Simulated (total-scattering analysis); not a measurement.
# Amorphous ZnSe: how large must the simulated box be?

Here are four simulated samples of amorphous ZnSe at 300 K that differ in the number of atoms. The method: classical molecular dynamics, Stillinger-Weber II-VI potential (Zhou et al., Phys. Rev. B 88, 085309 (2013)). Each curve is an average over some 8 ps.

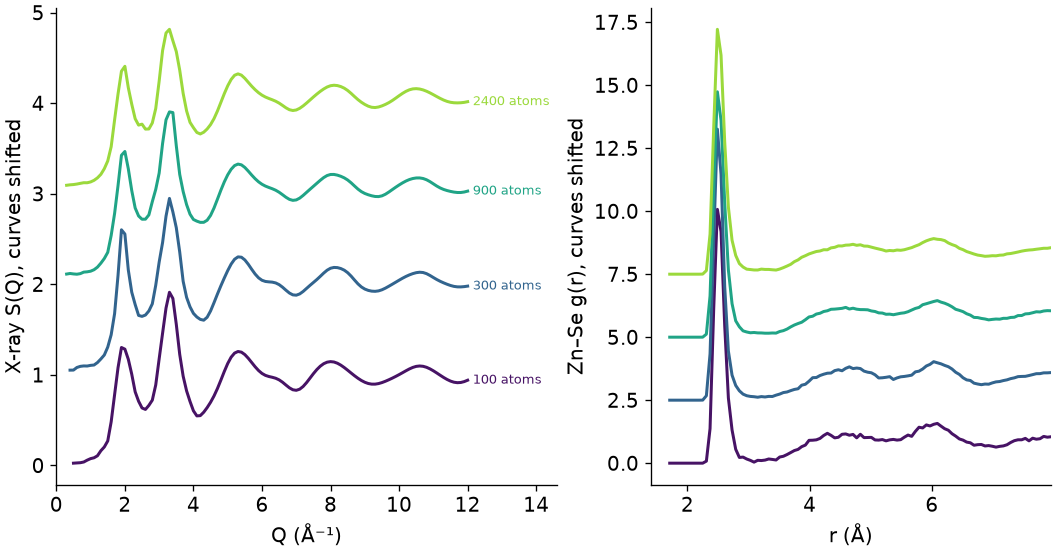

| number of atoms | density (g/cm³) | highest peak of S(Q) (Å⁻¹) | S there | Zn–Se distance (Å) | Se around Zn up to 3.2 Å |
| --- | --- | --- | --- | --- | --- |
| 100 | 4.91 | 3.32 | 1.92 | 2.50 | 3.8 |
| 300 | 4.93 | 3.31 | 1.91 | 2.50 | 3.7 |
| 900 | 4.90 | 3.35 | 1.86 | 2.51 | 3.8 |
| 2400 | 4.89 | 3.27 | 1.76 | 2.51 | 3.7 |

A box of edge L only holds waves with Q of 2π/L and up: 0.47 Å⁻¹ for 100 atoms, 0.16 Å⁻¹ for 2400. So a larger box shows more of S(Q) at small Q. The nearest Zn–Se distance is the same to within 0.01 Å in all of them.

Wall times in the study that this comes from, which may hold more runs than are used here (LAMMPS, ZnSe), all on 1 thread of AMD EPYC 9R45 (Zen 5), shared host:

| run | atoms | wall time |
| --- | --- | --- |
| dynamics of 33632 steps in all | 100 | 4 s |
| dynamics of 33700 steps in all | 300 | 12 s |
| dynamics of 33700 steps in all | 900 | 36 s |
| dynamics of 33700 steps in all | 2400 | 1.7 min |
